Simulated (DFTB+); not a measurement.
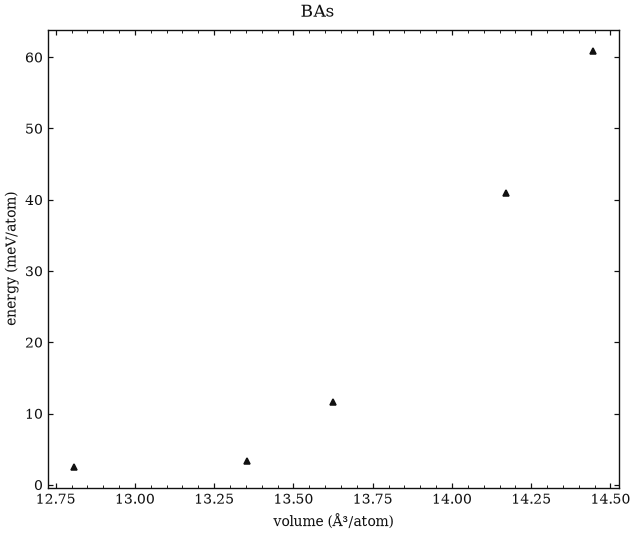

The picture above shows the energy against volume for BAs, space group F-43m (No. 216).

Cell as given: a = 3.378 Å, b = 3.378 Å, c = 3.378 Å, α = 60.00°, β = 60.00°, γ = 60.00°; 2 atoms.

Method: tight-binding or semiempirical theory, no spin polarisation; energies at scaled volumes of the given cell, shape and fractions fixed, counted from the fit's minimum, third-order Birch-Murnaghan fit (DFTB+ 25.1). Level: GFN1-xTB.

k mesh 4×4×4; occupations Fermi–Dirac; smearing width 0.05 eV; potentials the method's own minimal valence basis; program settings supercell 2,2,2, atoms in supercell 16.

The points at volume 13.08 Å³/atom and 13.90 Å³/atom are left out of the plot. What values does the calculation give there?

| volume (Å³/atom) | energy (meV/atom) |
| --- | --- |
| 13.08 | 0.03 |
| 13.90 | 24.33 |

Keep in mind: older periodic electrostatics.

Time and hardware: 6 timed runs behind this took 5 to 37 s of wall time each (median 5.4 s), on one thread of Intel Xeon Platinum 8488C (Sapphire Rapids). Launch command: `dftb+ > dftb.out`. The hosts were shared with other jobs.
